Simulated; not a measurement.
# Bands by layer and vacuum level of the (100) face of wurtzite AlN (8-atom slab)

How far below the vacuum do the levels of the (100) face of wurtzite AlN (8-atom slab) lie, and where along the normal do they sit?

Calculated with an electronic-structure code; DFT, PBEsol, plane-wave PAW, scalar-relativistic; PAW set soft_1.

### 1. The starting structure

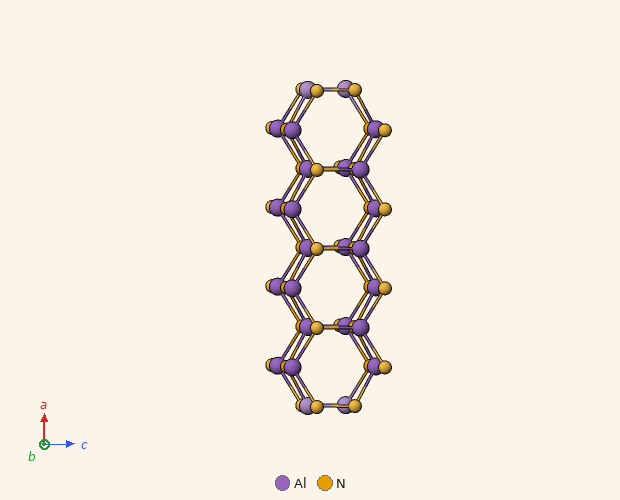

The cell as given, from the side, with the c axis across the page (aluminium purple, nitrogen orange). 3×1×1 cells are drawn. Some periodic images of atoms are drawn too.

The cell holds 8 atoms: 4 Al and 4 N. Cell: a = 3.113 Å, b = 4.981 Å, c = 16.595 Å, α = 90.0°, β = 90.0°, γ = 90.0°. It derives from AlN. How the cell was made: stoichiometric; both faces alike; atoms in the cell: 8. Regions: L1, 2 atoms (1 Al and 1 N); L2, 2 atoms (1 Al and 1 N); L3, 2 atoms (1 Al and 1 N); rest, 2 atoms (1 Al and 1 N). Vacuum lies along c.

As a file:

```cif
data_structure
_symmetry_space_group_name_H-M 'P 1'
_symmetry_Int_Tables_number 1
_cell_length_a 3.1130
_cell_length_b 4.9810
_cell_length_c 16.5946
_cell_angle_alpha 90.000
_cell_angle_beta 90.000
_cell_angle_gamma 90.000
_cell_volume 257.31
loop_
_atom_site_label
_atom_site_type_symbol
_atom_site_fract_x
_atom_site_fract_y
_atom_site_fract_z
_atom_site_occupancy
Al1 Al 0.00000 0.50000 0.60831 1
N2 N 0.00000 0.12000 0.60831 1
Al3 Al 0.50000 0.00000 0.55415 1
N4 N 0.50000 0.62000 0.55415 1
Al5 Al 0.50000 0.50000 0.44585 1
N6 N 0.50000 0.12000 0.44585 1
Al7 Al 0.00000 0.00000 0.39169 1
N8 N 0.00000 0.62000 0.39169 1
```

### 2. Relaxation

Levels and vacuum steps follow bond lengths, so the atoms are relaxed first.

input.yaml reads:

```yaml
crystal:
  lattice:
    - [3.113, 0.0, 0.0]
    - [0.0, 4.981, 0.0]
    - [0.0, 0.0, 16.594582776]
  atoms:
    - { symbol: Al, position: [1.0, 0.5, 0.60830591] }
    - { symbol: "N", position: [1.0, 0.12, 0.60830591] }
    - { symbol: Al, position: [0.5, 0.0, 0.554152955] }
    - { symbol: "N", position: [0.5, 0.62, 0.554152955] }
    - { symbol: Al, position: [0.5, 0.5, 0.445847045] }
    - { symbol: "N", position: [0.5, 0.12, 0.445847045] }
    - { symbol: Al, position: [1.0, 0.0, 0.39169409] }
    - { symbol: "N", position: [1.0, 0.62, 0.39169409] }
kpoints:
  mp_grid: { grid: [8, 4, 1] }
scf:
  occupations: { method: fermi_dirac, width: 0.02 }
  n_extra_bands: 8
hamiltonian:
  xc: pbesol
  pseudopotentials: { kind: paw, paw: { folder: soft_1 }, xc_functional: pbe }
output:
  forces: true
  write_potential: true
  volumetric_format: []
relax:
  f_tol: 0.03
  max_steps: 45
```

Run with:

```console
> dft run input.yaml --threads 4 --pin off --max-ram 11264MiB --backend cpu --events-out ev --progress --plain --runs-dir out
```

Numbers of over 12 decimals in the logs are rounded to 6 here.

Output:

```text
scf.n_extra_bands = 8 over 16 filled bands (N_el = 32.0): the run solves 24 bands
Engine: dft, x86_64-unknown-linux-gnu
Pseudopotentials: kind: paw
Pseudopotential: Al, paw, valence charge 3, recommended cutoff 420 eV (normal), soft_1/Al.paw
Pseudopotential: N, paw, valence charge 5, recommended cutoff 420 eV (normal), soft_1/N.paw
Functional definition: PBEsol
  exchange = pbesol_x
  correlation = pbesol_c
Crystal: 8 atoms, lattice volume = 257.313 Å³
Basis set: ecut = 420 eV, 5045 PW (Γ), exchange–correlation on 48×72×240 points (8 copies of the dense FFT grid, shifted against one another)
Bands: 24, of which v1, the nominal top of the filled ones, is band 16 counted from 1 (15 counted from 0)
Symmetry: 4 space group operations
Space group: Pmc21 (ITA 26), of the structure as read, at distance tolerance 6.4e-5 Å
k-points: 15 of 32 (time reversal used)
Non-local potential: Al, projectors of the file, l = 0: 2, l = 1: 2, l = 2: 1
Non-local potential: N, projectors of the file, l = 0: 2, l = 1: 2, l = 2: 1
PAW form: soft (Blöchl's): semilocal exchange-correlation on the pseudo side does not see the compensation charge
PAW frozen core: Al, regenerated for the run's functional, and the local potential with it (the file was generated under x = pbe(κ = 0.804, μ = 0.219515), c = pbe(β = 0.066725))
PAW frozen core: N, regenerated for the run's functional, and the local potential with it (the file was generated under x = pbe(κ = 0.804, μ = 0.219515), c = pbe(β = 0.066725))
PAW one-centre angular grid: Al, 110 points (default); XC on 64 Gauss nodes
PAW one-centre angular grid: N, 110 points (default); XC on 64 Gauss nodes
Initial density: superposition of atomic densities (neutral atoms: chi_scale 0, normalization atom)
Initial wavefunctions: pseudopotential atomic-orbital guess
Functional: x = pbesol(κ = 0.804, μ = 0.123457), c = pbesol(β = 0.046)
SCF iter   1: F=—  HF=-3630.980925 eV  |F-HF|=—  |Δ(HF+E_count)|=         —  Δρ=1.02e-1  dr2=4.07e1  ethr=3.10e-3  ⟨swp⟩=9.6  Hψ=2392  notcnv=0
preconditioner: auto → Resta (q_TF=auto, 1.928 Å⁻¹)  ε∞=1.9  [insulator: Δε(μ)=4.645 eV  Ē_g=13.456 eV  σ=0.020 eV  W_gap=1.00  n_scr=24 (ndim 8)  ℏωp=13.1 eV  f_vac=0.523  D(μ)=0.00/eV (n_scr^D=0)  ε∞_Penn≈1.9  vacuum switching on, ρ_ref=1.3e-2 e/Å³]
SCF iter   2: F=—  HF=-3619.645785 eV  |F-HF|=—  |Δ(HF+E_count)|=    1.13e1  Δρ=5.02e-2  dr2=3.96e0  ethr=3.10e-3  ⟨swp⟩=4.3  Hψ=1218  notcnv=0  defer=34
SCF iter   3: F=—  HF=-3618.716841 eV  |F-HF|=—  |Δ(HF+E_count)|=   9.29e-1  Δρ=1.71e-2  dr2=7.73e-1  ethr=3.10e-3  ⟨swp⟩=2.3  Hψ=782  notcnv=0  defer=34
SCF iter   4: F=—  HF=-3618.673482 eV  |F-HF|=—  |Δ(HF+E_count)|=   4.34e-2  Δρ=1.67e-2  dr2=8.75e-1  ethr=2.42e-3  ⟨swp⟩=3.5  Hψ=666  notcnv=0  defer=34
SCF iter   5: F=—  HF=-3618.505494 eV  |F-HF|=—  |Δ(HF+E_count)|=   1.68e-1  Δρ=2.59e-3  dr2=4.20e-2  ethr=2.42e-3  ⟨swp⟩=3.0  Hψ=713  notcnv=0  defer=38
SCF iter   6: F=—  HF=-3618.498400 eV  |F-HF|=—  |Δ(HF+E_count)|=   7.09e-3  Δρ=6.61e-4  dr2=4.90e-3  ethr=1.31e-4  ⟨swp⟩=3.8  Hψ=630  notcnv=0  defer=38
SCF iter   7: F=—  HF=-3618.497392 eV  |F-HF|=—  |Δ(HF+E_count)|=   1.01e-3  Δρ=2.22e-4  dr2=2.50e-4  ethr=1.53e-5  ⟨swp⟩=3.1  Hψ=636  notcnv=0  defer=38
SCF iter   8: F=—  HF=-3618.497447 eV  |F-HF|=—  |Δ(HF+E_count)|=   5.56e-5  Δρ=8.21e-5  dr2=7.45e-5  ethr=7.80e-7  ⟨swp⟩=2.5  Hψ=519  notcnv=0  defer=38
SCF iter   9: F=-3618.497431 eV  HF=-3618.497436 eV  |F-HF|=4.97e-6  |Δ(HF+E_count)|=   1.16e-5  Δρ=2.56e-5  dr2=6.73e-6  ethr=7.03e-8  ⟨swp⟩=11.9  Hψ=2807  notcnv=0
SCF 1 converged in 9 iterations: F = -3618.497431 eV  dr2 = 6.73e-6
  greatest PAW one-centre occupation: 0.792 electrons in one spin orbital (limit 2), on the N atom at site 5 (counted from 0), in its partial waves of l = 0
relax step   1: F+E_penalty+E_count = -3618.49743067 eV  Δ(F+E_penalty+E_count) = +0.000e0 eV  max|allowed force component| = 2.101e0 eV/Å  Δτ_max = 0.0000 Å  (9 SCF iters, dr2 threshold 2.25e-5 eV, accepted)
Initial density: handed on by an earlier stage of this run
Initial wavefunctions: those handed on with the density
iter 1 solved again at ethr=6.94e-4 eV; its pass at ethr=3.10e-3 eV (dr2=2.22e-1 eV) is discarded
SCF iter   1: F=—  HF=-3619.260501 eV  |F-HF|=—  |Δ(HF+E_count)|=         —  Δρ=8.46e-3  dr2=2.24e-1  ethr=6.94e-4  ⟨swp⟩=1.9  Hψ=2210  notcnv=0  defer=19
preconditioner: auto → Resta (q_TF=auto, 1.928 Å⁻¹)  ε∞=2.4  [insulator: Δε(μ)=2.228 eV  Ē_g=10.992 eV  σ=0.020 eV  W_gap=1.00  n_scr=24 (ndim 8)  ℏωp=13.1 eV  f_vac=0.581  D(μ)=0.00/eV (n_scr^D=0)  ε∞_Penn≈2.4  vacuum switching on, ρ_ref=8.8e-3 e/Å³]
SCF iter   2: F=—  HF=-3619.229097 eV  |F-HF|=—  |Δ(HF+E_count)|=   3.14e-2  Δρ=4.29e-3  dr2=5.41e-2  ethr=6.94e-4  ⟨swp⟩=2.5  Hψ=628  notcnv=0  defer=19
SCF iter   3: F=—  HF=-3619.226632 eV  |F-HF|=—  |Δ(HF+E_count)|=   2.47e-3  Δρ=2.13e-3  dr2=1.55e-2  ethr=1.69e-4  ⟨swp⟩=2.7  Hψ=713  notcnv=0  defer=32
SCF iter   4: F=—  HF=-3619.228563 eV  |F-HF|=—  |Δ(HF+E_count)|=   1.93e-3  Δρ=1.06e-3  dr2=3.56e-3  ethr=4.84e-5  ⟨swp⟩=3.1  Hψ=642  notcnv=0  defer=33
SCF iter   5: F=—  HF=-3619.228777 eV  |F-HF|=—  |Δ(HF+E_count)|=   2.14e-4  Δρ=2.21e-4  dr2=2.26e-4  ethr=1.11e-5  ⟨swp⟩=2.0  Hψ=614  notcnv=0  defer=33
SCF iter   6: F=—  HF=-3619.228975 eV  |F-HF|=—  |Δ(HF+E_count)|=   1.98e-4  Δρ=7.14e-5  dr2=2.02e-5  ethr=7.07e-7  ⟨swp⟩=2.0  Hψ=558  notcnv=0  defer=33
SCF iter   7: F=-3619.229000 eV  HF=-3619.228999 eV  |F-HF|=1.16e-6  |Δ(HF+E_count)|=   2.38e-5  Δρ=1.60e-5  dr2=7.52e-7  ethr=6.30e-8  ⟨swp⟩=12.0  Hψ=2887  notcnv=0
SCF 2 converged in 7 iterations: F = -3619.229000 eV  dr2 = 7.52e-7
relax step   2: F+E_penalty+E_count = -3619.22899990 eV  Δ(F+E_penalty+E_count) = -7.316e-1 eV  max|allowed force component| = 1.382e0 eV/Å  Δτ_max = 0.1994 Å  (7 SCF iters, dr2 threshold 1.00e-4 eV, accepted)
iter 1 solved again at ethr=1.20e-3 eV; its pass at ethr=3.10e-3 eV (dr2=3.83e-1 eV) is discarded
SCF iter   1: F=—  HF=-3619.689060 eV  |F-HF|=—  |Δ(HF+E_count)|=         —  Δρ=1.12e-2  dr2=3.88e-1  ethr=1.20e-3  ⟨swp⟩=1.1  Hψ=1778  notcnv=0  defer=26
preconditioner: auto → Resta (q_TF=auto, 1.928 Å⁻¹)  ε∞=2.3  [insulator: Δε(μ)=2.729 eV  Ē_g=11.351 eV  σ=0.020 eV  W_gap=1.00  n_scr=24 (ndim 8)  ℏωp=13.1 eV  f_vac=0.585  D(μ)=0.00/eV (n_scr^D=0)  ε∞_Penn≈2.3  vacuum switching on, ρ_ref=9.3e-3 e/Å³]
SCF iter   2: F=—  HF=-3619.586818 eV  |F-HF|=—  |Δ(HF+E_count)|=   1.02e-1  Δρ=4.76e-3  dr2=7.51e-2  ethr=1.20e-3  ⟨swp⟩=2.0  Hψ=615  notcnv=0  defer=26
SCF iter   3: F=—  HF=-3619.573209 eV  |F-HF|=—  |Δ(HF+E_count)|=   1.36e-2  Δρ=2.40e-3  dr2=1.56e-2  ethr=2.35e-4  ⟨swp⟩=2.9  Hψ=806  notcnv=0  defer=37
SCF iter   4: F=—  HF=-3619.571261 eV  |F-HF|=—  |Δ(HF+E_count)|=   1.95e-3  Δρ=6.88e-4  dr2=1.14e-3  ethr=4.87e-5  ⟨swp⟩=3.0  Hψ=626  notcnv=0  defer=37
SCF iter   5: F=—  HF=-3619.571555 eV  |F-HF|=—  |Δ(HF+E_count)|=   2.94e-4  Δρ=2.80e-4  dr2=2.26e-4  ethr=3.55e-6  ⟨swp⟩=2.1  Hψ=576  notcnv=0  defer=37
SCF iter   6: F=-3619.571583 eV  HF=-3619.571579 eV  |F-HF|=4.14e-6  |Δ(HF+E_count)|=   2.37e-5  Δρ=4.97e-5  dr2=7.39e-6  ethr=3.13e-7  ⟨swp⟩=10.9  Hψ=3224  notcnv=0
SCF 3 converged in 6 iterations: F = -3619.571583 eV  dr2 = 7.39e-6
  greatest PAW one-centre occupation: 0.795 electrons in one spin orbital (limit 2), on the N atom at site 7 (counted from 0), in its partial waves of l = 0
relax step   3: F+E_penalty+E_count = -3619.57158317 eV  Δ(F+E_penalty+E_count) = -3.426e-1 eV  max|allowed force component| = 1.053e0 eV/Å  Δτ_max = 0.1200 Å  (6 SCF iters, dr2 threshold 1.00e-4 eV, accepted)
SCF iter   1: F=—  HF=-3619.657415 eV  |F-HF|=—  |Δ(HF+E_count)|=         —  Δρ=3.76e-3  dr2=4.71e-2  ethr=1.33e-3  ⟨swp⟩=3.6  Hψ=951  notcnv=0  defer=38
preconditioner: auto → Resta (q_TF=auto, 1.928 Å⁻¹)  ε∞=2.3  [insulator: Δε(μ)=2.639 eV  Ē_g=11.324 eV  σ=0.020 eV  W_gap=1.00  n_scr=24 (ndim 8)  ℏωp=13.1 eV  f_vac=0.586  D(μ)=0.00/eV (n_scr^D=0)  ε∞_Penn≈2.3  vacuum switching on, ρ_ref=9.3e-3 e/Å³]
SCF iter   2: F=—  HF=-3619.644353 eV  |F-HF|=—  |Δ(HF+E_count)|=   1.31e-2  Δρ=1.59e-3  dr2=7.61e-3  ethr=1.47e-4  ⟨swp⟩=2.8  Hψ=814  notcnv=0  defer=38
SCF iter   3: F=—  HF=-3619.642957 eV  |F-HF|=—  |Δ(HF+E_count)|=   1.40e-3  Δρ=8.75e-4  dr2=1.94e-3  ethr=2.38e-5  ⟨swp⟩=2.0  Hψ=583  notcnv=0  defer=38
SCF iter   4: F=—  HF=-3619.642661 eV  |F-HF|=—  |Δ(HF+E_count)|=   2.96e-4  Δρ=2.29e-4  dr2=1.32e-4  ethr=6.07e-6  ⟨swp⟩=2.6  Hψ=597  notcnv=0  defer=38
SCF iter   5: F=-3619.642670 eV  HF=-3619.642682 eV  |F-HF|=1.13e-5  |Δ(HF+E_count)|=   2.02e-5  Δρ=9.27e-5  dr2=2.69e-5  ethr=3.13e-7  ⟨swp⟩=10.4  Hψ=3139  notcnv=0
SCF 4 converged in 5 iterations: F = -3619.642670 eV  dr2 = 2.69e-5
  greatest PAW one-centre occupation: 0.794 electrons in one spin orbital (limit 2), on the N atom at site 7 (counted from 0), in its partial waves of l = 0
relax step   4: F+E_penalty+E_count = -3619.64267022 eV  Δ(F+E_penalty+E_count) = -7.109e-2 eV  max|allowed force component| = 1.803e-1 eV/Å  Δτ_max = 0.0363 Å  (5 SCF iters, dr2 threshold 1.00e-4 eV, accepted)
SCF iter   1: F=—  HF=-3619.652633 eV  |F-HF|=—  |Δ(HF+E_count)|=         —  Δρ=2.01e-3  dr2=1.66e-2  ethr=7.27e-4  ⟨swp⟩=3.9  Hψ=1021  notcnv=0  defer=38
preconditioner: auto → Resta (q_TF=auto, 1.928 Å⁻¹)  ε∞=2.3  [insulator: Δε(μ)=2.575 eV  Ē_g=11.284 eV  σ=0.020 eV  W_gap=1.00  n_scr=24 (ndim 8)  ℏωp=13.1 eV  f_vac=0.582  D(μ)=0.00/eV (n_scr^D=0)  ε∞_Penn≈2.3  vacuum switching on, ρ_ref=9.2e-3 e/Å³]
SCF iter   2: F=—  HF=-3619.647400 eV  |F-HF|=—  |Δ(HF+E_count)|=   5.23e-3  Δρ=7.63e-4  dr2=1.81e-3  ethr=5.19e-5  ⟨swp⟩=2.5  Hψ=740  notcnv=0  defer=38
SCF iter   3: F=—  HF=-3619.646898 eV  |F-HF|=—  |Δ(HF+E_count)|=   5.02e-4  Δρ=4.41e-4  dr2=5.00e-4  ethr=5.66e-6  ⟨swp⟩=2.1  Hψ=525  notcnv=0  defer=38
SCF iter   4: F=—  HF=-3619.646826 eV  |F-HF|=—  |Δ(HF+E_count)|=   7.28e-5  Δρ=1.71e-4  dr2=9.05e-5  ethr=1.56e-6  ⟨swp⟩=2.1  Hψ=550  notcnv=0  defer=38
SCF iter   5: F=—  HF=-3619.646819 eV  |F-HF|=—  |Δ(HF+E_count)|=   6.58e-6  Δρ=4.31e-5  dr2=6.19e-6  ethr=2.83e-7  ⟨swp⟩=2.8  Hψ=574  notcnv=0  defer=38
SCF iter   6: F=-3619.646822 eV  HF=-3619.646821 eV  |F-HF|=1.12e-7  |Δ(HF+E_count)|=   2.43e-6  Δρ=1.07e-5  dr2=3.71e-7  ethr=6.35e-9  ⟨swp⟩=11.1  Hψ=2712  notcnv=0
SCF 5 converged in 6 iterations: F = -3619.646822 eV  dr2 = 3.71e-7
relax step   5: F+E_penalty+E_count = -3619.64682159 eV  Δ(F+E_penalty+E_count) = -4.151e-3 eV  max|allowed force component| = 1.015e-1 eV/Å  Δτ_max = 0.0307 Å  (6 SCF iters, dr2 threshold 2.03e-6 eV, accepted)
SCF iter   1: F=—  HF=-3619.655283 eV  |F-HF|=—  |Δ(HF+E_count)|=         —  Δρ=1.63e-3  dr2=1.44e-2  ethr=2.85e-4  ⟨swp⟩=3.3  Hψ=936  notcnv=0  defer=38
preconditioner: auto → Resta (q_TF=auto, 1.928 Å⁻¹)  ε∞=2.3  [insulator: Δε(μ)=2.642 eV  Ē_g=11.335 eV  σ=0.020 eV  W_gap=1.00  n_scr=24 (ndim 8)  ℏωp=13.1 eV  f_vac=0.585  D(μ)=0.00/eV (n_scr^D=0)  ε∞_Penn≈2.3  vacuum switching on, ρ_ref=9.3e-3 e/Å³]
SCF iter   2: F=—  HF=-3619.651311 eV  |F-HF|=—  |Δ(HF+E_count)|=   3.97e-3  Δρ=5.94e-4  dr2=1.00e-3  ethr=4.50e-5  ⟨swp⟩=3.1  Hψ=734  notcnv=0  defer=38
SCF iter   3: F=—  HF=-3619.651111 eV  |F-HF|=—  |Δ(HF+E_count)|=   2.00e-4  Δρ=3.66e-4  dr2=3.10e-4  ethr=3.13e-6  ⟨swp⟩=2.2  Hψ=595  notcnv=0  defer=38
SCF iter   4: F=—  HF=-3619.651069 eV  |F-HF|=—  |Δ(HF+E_count)|=   4.20e-5  Δρ=1.32e-4  dr2=5.00e-5  ethr=9.68e-7  ⟨swp⟩=2.5  Hψ=550  notcnv=0  defer=38
SCF iter   5: F=—  HF=-3619.650931 eV  |F-HF|=—  |Δ(HF+E_count)|=   1.38e-4  Δρ=4.71e-5  dr2=6.69e-6  ethr=1.56e-7  ⟨swp⟩=2.7  Hψ=554  notcnv=0  defer=38
SCF iter   6: F=—  HF=-3619.650931 eV  |F-HF|=—  |Δ(HF+E_count)|=   5.21e-7  Δρ=1.11e-5  dr2=3.28e-7  ethr=2.09e-8  ⟨swp⟩=2.1  Hψ=515  notcnv=0  defer=38
SCF iter   7: F=-3619.650931 eV  HF=-3619.650931 eV  |F-HF|=2.16e-8  |Δ(HF+E_count)|=   3.55e-7  Δρ=2.75e-6  dr2=2.17e-8  ethr=3.13e-10  ⟨swp⟩=10.2  Hψ=2504  notcnv=0
SCF 6 converged in 7 iterations: F = -3619.650931 eV  dr2 = 2.17e-8
relax step   6: F+E_penalty+E_count = -3619.65093107 eV  Δ(F+E_penalty+E_count) = -4.109e-3 eV  max|allowed force component| = 1.088e-2 eV/Å  Δτ_max = 0.0187 Å  (7 SCF iters, accepted)
NSCF: frozen V_eff on 15 k-points
the band table was solved once a step of the walk had ended and its energy, with any forces and stress, was formed, with the checks that follow a solve (2922 applications of the Hamiltonian). They found nothing against the state; the energy, forces and stress were not computed again (output.eigenvalues in the input reference)
WARN: The output density's exchange-correlation potential varies sharply where the density is thin. Do not read a vacuum level from v_tot or v_xc, or from such a field of the output density. On a cell that repeats whose density bears no net charge and no dipole along the vacuum's axis use v_es (v_loc + v_h of the components); under efield.dipole_correction with no amplitude use v_es + v_field, which holds any externa [...]
SCF converged after 7 iterations
Free energy (F): -3619.650931 eV
Harris-Foulkes:  -3619.650931 eV  (|F-HF|=2.16e-8)
Internal energy: -3619.650931 eV  (E = F + TS)
E sigma→0 (E₀):  -3619.650931 eV
Fermi energy:    -0.229592 eV
--- Per-component energies (eV) ---
  E_band       = -214.601446
  E_kinetic    = 620.653828
  E_local      = -8989.859916  (includes V_loc(G=0)·N_el)
  E_nonlocal   = 182.138333
  E_hartree    = 4246.021831
  E_xc         = -389.569665
  E_vxc        = -422.545602  (∫ρ·V_xc dr)
  E_paw        = -2322.029566  (= ΣΔE_a)
  E_vpaw       = -97.042768  (= ΣTr[D̂ρ^β])
  E_aug_tail   = 0.003371  (compensation charges beyond the density's cutoff)
  E_ewald      = 3032.801902
  E_core_change = 0.188951  (= ΣΔE_core)
  E_smearing   = -0.000000  (= −TS)
  E_closure    = -0.000000  (closes the sum)
  Σ components = -3619.650931   (vs F -3619.650931, Δ=0.00e0)
--- Forces (eV/Å), atoms counted from 1 ---
  atom   1  Al     0.00000000     0.00052316    -0.00159593
  atom   2  N      0.00000000     0.00219217    -0.00020464
  atom   3  Al     0.00000000    -0.00214659    -0.00960743
  atom   4  N      0.00000000    -0.00056678     0.01087865
  atom   5  Al     0.00000000    -0.00214659     0.00960743
  atom   6  N      0.00000000    -0.00056678    -0.01087865
  atom   7  Al     0.00000000     0.00052316     0.00159593
  atom   8  N      0.00000000     0.00219217     0.00020464
  max |Σ_I F_I| component: 3.93e-6 eV/Å
--- Band table (eV; the first three rows and the last of 15) ---
  k-point 0: bands = [... 12 lower, -2.2776, -2.1323, -1.9946, -1.6359, 1.0635, 2.3866, 4.0210, 4.2215, ... 4 higher]
  k-point 1: bands = [... 12 lower, -2.3676, -2.1811, -2.1103, -1.6483, 1.7035, 2.4192, 3.8390, 4.2432, ... 4 higher]
  k-point 2: bands = [... 12 lower, -2.3278, -2.3278, -1.9282, -1.9282, 2.2563, 2.2563, 4.2838, 4.2838, ... 4 higher]
  k-point 14: bands = [... 12 lower, -2.9704, -2.9704, -1.7314, -1.7314, 2.7792, 2.7792, 4.4479, 4.4479, ... 4 higher]
--- Relaxed structure (6 steps of the walk, 6 accepted, 0 SCFs on fresh bases) ---
  F+E_penalty+E_count = -3619.65093107 eV   max|allowed force component| = 1.088e-2 eV/Å
  atoms:
    - { symbol: Al, position: [1.0, 0.478633, 0.588994] }
    - { symbol: N, position: [1.0, 0.127263, 0.605905] }
    - { symbol: Al, position: [0.5, 0.00502995, 0.563699] }
    - { symbol: N, position: [0.5, 0.629074, 0.554433] }
    - { symbol: Al, position: [0.5, 0.505030, 0.436301] }
    - { symbol: N, position: [0.5, 0.129074, 0.445567] }
    - { symbol: Al, position: [1.0, -0.021367, 0.411006] }
    - { symbol: N, position: [1.0, 0.627263, 0.394095] }
```

Elapsed: 24 s, on 4 threads of Intel Xeon at 2.50GHz (Skylake/Cascade Lake), shared host; peak memory 0.54 GiB; 83 s of CPU time.

(Continued in part 2 of 3.)

[Logs are printed without paths, hosts, clocks, repeated set-up lines and the standing remarks that a program may print on its own settings, such as how far it seeks lower states.]

[Hosts, paths, dates, database ids (printed as entryN), source tags and the programs' standing remarks are cut or masked in the printed files.]

[Maps of the electrostatic potential energy from the program leave out the sawtooth potential of an applied field or a dipole correction, so their vacuum need not be flat; work functions include it.]
